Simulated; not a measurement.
## SnS2 (layers cut from the bulk crystal): the gap up the ladder of methods

Which level of theory is worth its cost for the gap of SnS2 (layers cut from the bulk crystal)?

Program: an electronic-structure code. Level of theory: density functionals, hybrids and G0W0, plane waves, PAW. Results are calculated unless marked as measured.

## Step 1: Starting point

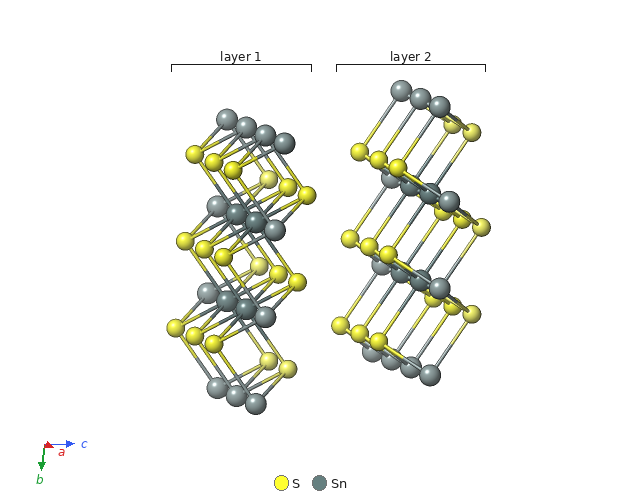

The starting structure, seen from the side, with the c axis across the page (sulfur yellow, tin teal). 2×2×1 cells are drawn. Some periodic images of atoms are drawn too.

The cell holds 6 atoms: 4 S and 2 Sn. Its edges and angles: a = 3.667 Å, b = 3.667 Å, c = 40.800 Å, α = 90.0°, β = 90.0°, γ = 120.0°. It derives from SnS2. Regions: layer 1, 3 atoms (2 S and 1 Sn); layer 2, 3 atoms (2 S and 1 Sn). Vacuum lies along c.

The structure was relaxed with PBE-D3(BJ). At the settings of the band run the largest force is still 0.09 eV/Å. The runs that relaxed it are not among those shown. The Coulomb interaction is cut off across the vacuum.

## Step 2: PBE on the 6×6×1 mesh

The cheap functional maps the bands first; the places of the edges decide which points the dearer methods must see.

This step: DFT, PBE, plane waves, PAW; PAW set soft_1.

Contents of input.yaml:

```yaml
crystal:
  lattice:
    - [3.6674883422, 0.0, 0.0]
    - [-1.8337441711, 3.1761380724, 0.0]
    - [0.0, 0.0, 40.8]
  atoms:
    - { symbol: S, position: [0.0, 0.0, 0.3920838317] }
    - { symbol: Sn, position: [0.3333333333, 0.6666666667, 0.4284140524] }
    - { symbol: S, position: [0.6666666667, 0.3333333333, 0.4646837658] }
    - { symbol: S, position: [0.0, 0.0, 0.535339568] }
    - { symbol: Sn, position: [0.6666666667, 0.3333333333, 0.5716199802] }
    - { symbol: S, position: [0.3333333333, 0.6666666667, 0.6079161683] }
  periodic: [true, true, false]
kpoints:
  mp_grid: { grid: [6, 6, 1] }
  band_path:
    path:
      - [0, 0, 0]
      - [0.5, 0, 0]
      - [0.3333333333333, 0.3333333333333, 0]
      - [0, 0, 0]
    npoints: 10
hamiltonian:
  xc: pbe
  pseudopotentials: { kind: paw, paw: { folder: soft_1 } }
scf:
  occupations: { method: fermi_dirac, width: 0.02 }
  n_extra_bands: 6
output:
  eigenvalues: true
  forces: true
  stress: true
  write_density: true
  write_potential: true
  elf: true
  volumetric_format: npy
```

Started as:

```sh
dft run input.yaml --threads 4 --pin off --max-ram 17510MiB --backend cpu --events-out ev --progress --plain --runs-dir out
```

Numbers of over 12 decimals in the logs are rounded to 6 here.

Log:

```text
scf.n_extra_bands = 6 over 26 filled bands (N_el = 52.0): the run solves 32 bands
Engine: dft, aarch64-unknown-linux-gnu
Pseudopotentials: kind: paw
Pseudopotential: S, paw, valence charge 6, recommended cutoff 420 eV (normal), soft_1/S.paw
Pseudopotential: Sn, paw, valence charge 14, recommended cutoff 420 eV (normal), soft_1/Sn.paw
Functional definition: PBE
  parameter kappa = 0.804
  parameter beta = 0.066725
  exchange = pbe_x(kappa = kappa, mu = beta*pi^2/3)
  correlation = pbe_c(beta = beta)
Crystal: 6 atoms, lattice volume = 475.257 Å³
Basis set: ecut = 420 eV, 9257 PW (Γ), exchange–correlation on 50×50×576 points (8 copies of the dense FFT grid, shifted against one another)
Bands: 32, of which v1, the nominal top of the filled ones, is band 26 counted from 1 (25 counted from 0)
Symmetry: 6 space group operations
Space group: P3m1 (ITA 156), of the structure as read, at distance tolerance 7.8e-5 Å
k-points: 7 of 36 (time reversal used)
Non-local potential: S, projectors of the file, l = 0: 2, l = 1: 2, l = 2: 1
Non-local potential: Sn, projectors of the file, l = 0: 2, l = 1: 2, l = 2: 2, l = 3: 1
PAW form: soft (Blöchl's): semilocal exchange-correlation on the pseudo side does not see the compensation charge
PAW one-centre angular grid: S, 110 points (default); XC on 64 Gauss nodes
PAW one-centre angular grid: Sn, 590 points (default); XC on 64 Gauss nodes
Initial density: superposition of atomic densities (neutral atoms: chi_scale 0, normalization atom)
Initial wavefunctions: pseudopotential atomic-orbital guess
Functional: x = pbe(κ = 0.804, μ = 0.219515), c = pbe(β = 0.066725)
SCF iter   1: F=—  HF=-15660.064584 eV  |F-HF|=—  |Δ(HF+E_count)|=         —  Δρ=2.17e-2  dr2=3.56e0  ethr=3.10e-3  ⟨swp⟩=17.7  Hψ=1889  notcnv=0
preconditioner: auto → Resta (q_TF=auto, 1.887 Å⁻¹)  ε∞=1.7  [insulator: Δε(μ)=1.926 eV  Ē_g=15.117 eV  σ=0.020 eV  W_gap=1.00  n_scr=24 (ndim 8)  ℏωp=12.3 eV  f_vac=0.692  D(μ)=0.00/eV (n_scr^D=0)  ε∞_Penn≈1.7  vacuum switching on, ρ_ref=1.7e-2 e/Å³]
SCF iter   2: F=—  HF=-15659.078712 eV  |F-HF|=—  |Δ(HF+E_count)|=   9.86e-1  Δρ=9.02e-3  dr2=3.42e-1  ethr=3.10e-3  ⟨swp⟩=4.9  Hψ=616  notcnv=0  defer=13
SCF iter   3: F=—  HF=-15659.033634 eV  |F-HF|=—  |Δ(HF+E_count)|=   4.51e-2  Δρ=4.35e-3  dr2=6.22e-2  ethr=6.57e-4  ⟨swp⟩=4.0  Hψ=432  notcnv=0  defer=13
SCF iter   4: F=—  HF=-15659.034727 eV  |F-HF|=—  |Δ(HF+E_count)|=   1.09e-3  Δρ=1.11e-3  dr2=1.03e-2  ethr=1.20e-4  ⟨swp⟩=3.3  Hψ=460  notcnv=0  defer=13
SCF iter   5: F=—  HF=-15659.039331 eV  |F-HF|=—  |Δ(HF+E_count)|=   4.60e-3  Δρ=9.43e-4  dr2=3.88e-2  ethr=1.99e-5  ⟨swp⟩=5.6  Hψ=549  notcnv=0  defer=13  recentre
SCF iter   6: F=—  HF=-15659.035036 eV  |F-HF|=—  |Δ(HF+E_count)|=   4.29e-3  Δρ=2.29e-4  dr2=2.44e-4  ethr=1.99e-5  ⟨swp⟩=4.1  Hψ=380  notcnv=0  defer=13
SCF iter   7: F=—  HF=-15659.035182 eV  |F-HF|=—  |Δ(HF+E_count)|=   1.46e-4  Δρ=1.62e-4  dr2=1.24e-3  ethr=4.69e-7  ⟨swp⟩=3.9  Hψ=600  notcnv=0  defer=13
SCF iter   8: F=—  HF=-15659.035051 eV  |F-HF|=—  |Δ(HF+E_count)|=   1.30e-4  Δρ=4.95e-5  dr2=1.24e-5  ethr=4.69e-7  ⟨swp⟩=2.6  Hψ=286  notcnv=0  defer=13
SCF iter   9: F=—  HF=-15659.035190 eV  |F-HF|=—  |Δ(HF+E_count)|=   1.38e-4  Δρ=2.12e-5  dr2=1.96e-6  ethr=2.38e-8  ⟨swp⟩=3.3  Hψ=529  notcnv=0  defer=13
SCF iter  10: F=—  HF=-15659.035190 eV  |F-HF|=—  |Δ(HF+E_count)|=   1.68e-7  Δρ=8.11e-6  dr2=2.61e-7  ethr=3.77e-9  ⟨swp⟩=3.3  Hψ=464  notcnv=0  defer=13
SCF iter  11: F=-15659.035190 eV  HF=-15659.035190 eV  |F-HF|=3.72e-8  |Δ(HF+E_count)|=   6.59e-9  Δρ=1.87e-6  dr2=5.05e-8  ethr=1.92e-10  ⟨swp⟩=28.9  Hψ=2897  notcnv=0
SCF 1 converged in 11 iterations: F = -15659.035190 eV  dr2 = 5.05e-8
[...]
NSCF: frozen V_eff on 31 k-points
SCF converged after 11 iterations
Free energy (F): -15659.035190 eV
Harris-Foulkes:  -15659.035190 eV  (|F-HF|=3.72e-8)
Internal energy: -15659.035190 eV  (E = F + TS)
E sigma→0 (E₀):  -15659.035190 eV
Fermi energy:    -6.001425 eV
--- Per-component energies (eV) ---
  E_band       = -918.438083
  E_kinetic    = 757.833810
  E_local      = -141767.910937  (includes V_loc(G=0)·N_el)
  E_nonlocal   = 428.750199
  E_hartree    = 70421.951444
  E_xc         = -604.579511
  E_vxc        = -488.055622  (∫ρ·V_xc dr)
  E_paw        = -11178.222164  (= ΣΔE_a)
  E_vpaw       = -692.965340  (= ΣTr[D̂ρ^β])
  E_aug_tail   = 0.000588  (compensation charges beyond the density's cutoff)
  E_ewald      = 66283.141382
  E_smearing   = -0.000000  (= −TS)
  E_closure    = -0.000000  (closes the sum)
  Σ components = -15659.035190   (vs F -15659.035190, Δ=0.00e0)
--- Forces (eV/Å), atoms counted from 1 ---
  atom   1  S      0.00000000    -0.00000000    -0.08892543
  atom   2  Sn    -0.00000000     0.00000000    -0.06539649
  atom   3  S      0.00000000     0.00000000    -0.01930929
  atom   4  S      0.00000000     0.00000000     0.02060189
  atom   5  Sn     0.00000000    -0.00000000     0.06500367
  atom   6  S      0.00000000    -0.00000000     0.08802582
  max |Σ_I F_I| component: 1.70e-7 eV/Å
--- 2D stress c σ (N/m, compression-positive) ---
        2.467859       0.000000       0.000000
       -0.000000       2.467859       0.000000
        0.000000       0.000000       0.000000
  P = ½ c Tr σ = 2.4679 N/m
--- Band table (eV; the first three rows and the last of 7) ---
  k-point 0: bands = [... 22 lower, -6.9182, -6.9182, -6.8439, -6.8439, -4.5500, -3.8996, -2.9694, -2.8929, ... 2 higher]
  k-point 1: bands = [... 22 lower, -7.6797, -6.9444, -6.8564, -6.7343, -3.8744, -3.7867, -2.1229, -1.9653, ... 2 higher]
  k-point 2: bands = [... 22 lower, -7.4987, -7.0398, -7.0281, -6.8631, -4.7989, -4.5800, -1.9305, -1.7240, ... 2 higher]
  k-point 6: bands = [... 22 lower, -7.7165, -7.4668, -7.4453, -7.1525, -4.1314, -4.0792, -0.9763, -0.7154, ... 2 higher]
```

Elapsed: 9.9 s, on 4 threads of Arm Neoverse V1, shared host; peak memory 0.84 GiB; 38 s of CPU time.

Reading the cycles: dr2 is the Hartree energy of the density residual (eV), the measure of convergence; HF is the Harris–Foulkes estimate of the energy, which meets the free energy F at convergence.

Numbers from this step:

- filled bands: 26
- gap: 1.449 eV
- valence top at: k = (0.150, 0.000, 0.000)
- conduction bottom at: M
- least direct gap: 1.669 eV
- cell height: 40.8 Å
- thickness between outer atoms: 8.806 Å
- ionisation potential (top face): 6.724 eV
- electron affinity (top face): 5.276 eV

The gap is indirect, with the least direct gap 0.22 eV higher.

## Step 3: PBE+SOC on the 6×6×1 mesh

Spin-orbit coupling can split or shift the edges; a non-collinear run measures by how much.

This step: DFT, PBE with spin-orbit coupling, plane waves, PAW; PAW set soft_1.

input.yaml, the sections that differ from step 2:

```yaml
kpoints:
  mp_grid: { grid: [6, 6, 1] }
  band_path:
    path:
      - [0.0, 0.0, 0.0]
      - [0.5, 0.0, 0.0]
      - [0.3333333333, 0.3333333333, 0.0]
      - [0.15, 0.0, 0.0]
    npoints: 1
hamiltonian:
  xc: pbe
  pseudopotentials: { kind: paw_fr, paw: { folder: soft_1 } }
scf:
  occupations: { method: fixed }
  n_extra_bands: 12
magnetization:
  noncollinear: true
  spin_orbit: true
# crystal, output: as in step 2
```

Log:

```text
[...]
non-collinear run that drives no moment, with spin-orbit: no starting moment large enough to seed its density (crystal.atoms[].spin), no starting occupations that ask for one, no magnetisation constraint and no magnetic field, so the semilocal B_xc is pinned to zero
Crystal: 6 atoms, lattice volume = 475.257 Å³
Basis set: ecut = 420 eV, 9257 PW (Γ), exchange–correlation on 50×50×576 points (8 copies of the dense FFT grid, shifted against one another)
Bands: 64, of which v1, the nominal top of the filled ones, is band 52 counted from 1 (51 counted from 0)
Symmetry: 6 space group operations + 6 with time reversal
[...]
k-points: 7 of 36 (time reversal used)
Projection manifold: j_resolved (fully-relativistic pseudo-atomic orbitals)
[...]
atom   2  Sn    -0.00000000     0.00000000    -0.06536905
  atom   3  S      0.00000000     0.00000000    -0.02285536
  atom   4  S      0.00000000     0.00000000     0.02407058
  atom   5  Sn     0.00000000    -0.00000000     0.06491376
  atom   6  S      0.00000000    -0.00000000     0.08447910
  max |Σ_I F_I| component: 4.11e-6 eV/Å
--- 2D stress c σ (N/m, compression-positive) ---
        2.428740      -0.000000       0.000000
        0.000000       2.428740       0.000000
        0.000000       0.000000       0.000000
  P = ½ c Tr σ = 2.4287 N/m
--- Band table (eV; the first three rows and the last of 7) ---
  k-point 0: bands = [... 48 lower, -6.8650, -6.8650, -6.8187, -6.8187, -4.5443, -4.5443, -3.8941, -3.8941, ... 8 higher]
  k-point 1: bands = [... 48 lower, -6.8537, -6.8519, -6.7302, -6.7296, -3.8723, -3.8711, -3.7845, -3.7841, ... 8 higher]
  k-point 2: bands = [... 48 lower, -7.0301, -7.0179, -6.8589, -6.8580, -4.7958, -4.7937, -4.5782, -4.5752, ... 8 higher]
  k-point 6: bands = [... 48 lower, -7.4491, -7.4391, -7.1546, -7.1474, -4.1276, -4.1262, -4.0752, -4.0740, ... 8 higher]
[key lines of the parts left out:]
SCF converged after 13 iterations
Magnetization: |M| = 0.0000 μB,  M = (+0.0000, +0.0000, +0.0000) μB
Free energy (F): -15663.328908 eV
Fermi energy:    -6.729645 eV
```

It took 40 s on 4 threads; peak memory 2.3 GiB; 2.6 min of CPU time.

This step gave:

```
gap                             : 1.450 eV
valence top at                  : k = (0.150, 0.000, 0.000)
conduction bottom at            : M
least direct gap                : 1.671 eV
cell height                     : 40.8 Å
thickness between outer atoms   : 8.806 Å
ionisation potential (top face) : 6.719 eV
electron affinity (top face)    : 5.270 eV
```

The gap is that of PBE.

## Step 4: HSE06 on the 6×6×1 mesh

HSE06 mixes in a quarter of exact exchange at short range. Exchange couples all pairs of k points, which makes a full band path dear, so levels are read on the mesh and at chosen points.

This step: DFT, HSE06, plane waves, PAW; PAW set soft_1.

input.yaml, the sections that differ from step 3:

```yaml
hamiltonian:
  xc: hse06
  pseudopotentials: { kind: paw, paw: { folder: soft_1 } }
scf:
  occupations: { method: fixed }
  n_extra_bands: 6
output:
  eigenvalues: true
# crystal, kpoints: as in step 3
# magnetization: removed
```

Log:

```text
[...]
davidson cushion auto → on  (no smearing: the cushion is to keep the highest requested band from converging to the state above it; pin scf.eigensolver.cushion to override)
Crystal: 6 atoms, lattice volume = 475.257 Å³
Basis set: ecut = 420 eV, 9257 PW (Γ)
Bands: 32, of which v1, the nominal top of the filled ones, is band 26 counted from 1 (25 counted from 0)
[... 1 set-up line as in the run before ...]
[...]
k-points: 7 of 36 (time reversal used)
[...]
k-point 0: bands = [... 22 lower, -7.5530, -7.5530, -7.4729, -7.4729, -4.2709, -3.6022, -2.6756, -2.5941, ... 2 higher]
  k-point 1: bands = [... 22 lower, -8.4178, -7.6431, -7.4855, -7.3539, -3.5619, -3.4704, -1.7704, -1.5970, ... 2 higher]
  k-point 2: bands = [... 22 lower, -8.2532, -7.7344, -7.6880, -7.4974, -4.5732, -4.3405, -1.5639, -1.3486, ... 2 higher]
  k-point 6: bands = [... 22 lower, -8.4662, -8.1910, -8.1700, -7.8559, -3.8376, -3.7704, -0.5445, -0.2611, ... 2 higher]
  the weakly bound empty levels are not read free of the cell's end (exact_exchange)
[key lines of the parts left out:]
Free energy (F): -15669.457812 eV
Fermi energy:    -7.353926 eV
```

It took 2.9 min on 4 threads; peak memory 7.3 GiB.

Numbers from this step:

* gap: 2.248 eV
* valence top at: k = (0.150, 0.000, 0.000)
* conduction bottom at: M
* least direct gap: 2.495 eV
* ionisation potential (top face): 7.346 eV
* electron affinity (top face): 5.098 eV

The gap stands +0.80 eV against PBE.

## Step 5: G0W0@PBE, 6×6×1 mesh, 565 empty bands, screening to 65 eV, PAW set soft_1 files

Now the one-shot GW correction: screening in the RPA, then the self-energy of the levels asked for. This step takes PAW set soft_1 files.

This step: G0W0 on PBE, plane waves, PAW; PAW set soft_1.

Changes to input.yaml since step 4:

```diff
@@ -15,11 +15,4 @@
   mp_grid: { grid: [6, 6, 1] }
-  band_path:
-    path:
-      - [0.0, 0.0, 0.0]
-      - [0.5, 0.0, 0.0]
-      - [0.3333333333, 0.3333333333, 0.0]
-      - [0.15, 0.0, 0.0]
-    npoints: 1
 hamiltonian:
-  xc: hse06
+  xc: pbe
   pseudopotentials: { kind: paw, paw: { folder: soft_1 } }
@@ -27,4 +20,8 @@
   occupations: { method: fixed }
-  n_extra_bands: 6
-output:
-  eigenvalues: true
+  convergence: { dr2_threshold: 1.0e-10 }
+gw:
+  n_empty_bands: 565
+  ecut_chi: 65.0
+  qp_bands: [v2, c2]
+  qp_kpoints: band_edges
+  screening: { model: contour_deformation }
```

Log:

```text
[...]
Crystal: 6 atoms, lattice volume = 475.257 Å³
Basis set: ecut = 420 eV, 9257 PW (Γ)
Bands: 32, of which v1, the nominal top of the filled ones, is band 26 counted from 1 (25 counted from 0)
[... 1 set-up line as in the run before ...]
[...]
k-points: 7 of 36 (time reversal used)
[...]
1    28     -3.7867   -11.7813    -3.3352   -15.9067  0.7534    -2.9816    -2.9967  root
[...]
6    25     -7.4453   -17.6831     2.4147   -14.7670  0.7167    -7.9552    -7.9466  root
     6    26     -7.1525   -17.9363     2.2966   -15.1766  0.7242    -7.6216    -7.6156  root
     6    27     -4.1314   -11.1511    -3.2751   -15.1947  0.7518    -3.3495    -3.3630  root
     6    28     -4.0791   -11.3190    -3.3075   -15.4091  0.7492    -3.2817    -3.2966  root
[key lines of the parts left out:]
SCF converged after 16 iterations
Free energy (F): -15659.035293 eV
Fermi energy:    -6.734352 eV
```

Wall time 10 min (4 threads); peak memory 7.1 GiB; 39 min of CPU time.

Numbers from this step:

* bands summed: 591
* plane waves in the screening matrix: 599
* G0W0 gap on the mesh: 2.450 eV
* k of the valence top: 0, 0.1667, 0
* k of the conduction bottom: 0, -0.5, 0
* starting gap on the mesh: 1.450 eV
* least direct G0W0 gap on the computed points: 2.703 eV

The gap on the mesh goes from 1.45 eV to 2.45 eV, a correction of +1.00 eV. Between the two edge states, bare exchange in place of the xc potential would open the gap by 5.85 eV, and correlation takes back 4.86 eV.

## Step 6: All levels together

Times are wall times on 4 threads of Arm Neoverse V1, shared host, good to a factor of about two. G0W0 rows are gaps on the mesh, lowered by the amount that the mesh misses the start's edges, a rough step that assumes the same correction there, and left as they are where G0W0 moved an edge. Each GW time includes its own self-consistent start, and the row with a band path holds that path's cost.

```
   level   mesh  empty bands, cutoff  gap (eV)  least direct gap (eV)     time
     PBE  6×6×1                    -      1.45                   1.67    9.9 s
 PBE+SOC  6×6×1                    -      1.45                   1.67     40 s
   HSE06  6×6×1                    -      2.25                   2.49  2.9 min
G0W0@PBE  6×6×1           565, 65 eV      2.45                      -   10 min
```

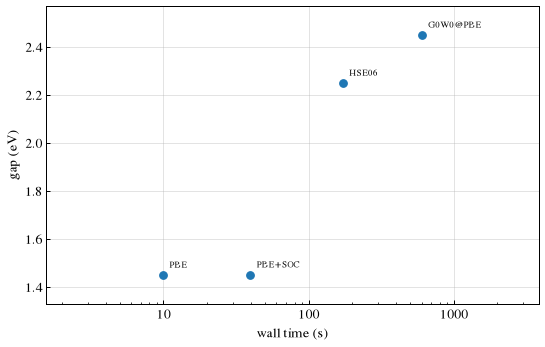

Gap against wall time for each level.

## Step 7: Summary of results

```json
{
  "PBE": "1.45 eV",
  "PBE+SOC": "1.45 eV",
  "HSE06": "2.25 eV",
  "G0W0@PBE": "2.45 eV (591 bands)",
  "how G0W0 is read": "gap on the mesh, lowered by the amount that the mesh misses the start's edges, a rough step that assumes the same correction there",
  "known limits": "not at the basis limit; coarse mesh for a sheet; no spin-orbit coupling"
}
```

What this shows: The lowest rung within 0.25 eV of G0W0@PBE is HSE06 (2.25 eV). Of the functionals, HSE06 lies nearest G0W0@PBE (−0.20 eV), at 0.28 times its time. Spin-orbit coupling changes the PBE gap by +0.001 eV; only rows marked SOC hold it. Bands and cutoff are finite, so the gap is not at the basis limit. The miss can reach some tenths of an eV and take either sign; the mesh is an error of its own. The mesh in the plane is coarse for a sheet; gap and any exciton binding can still move on denser ones.

[Paths, hosts, dates, memory and timing lines, banners, echoed tables and standing remarks are left out of the program output.]

[Logs are printed without paths, hosts, clocks, repeated set-up lines and the standing remarks that a program may print on its own settings, such as how far it seeks lower states.]

[Runs of the session that timed out or met a known fault of the program may be left out.]

[Cells called generated may have been cut or substituted from an entry of the Crystallography Open Database or the Materials Project.]

[Hosts, paths, dates, database ids (printed as entryN), source tags and the programs' standing remarks are cut or masked in the printed files.]
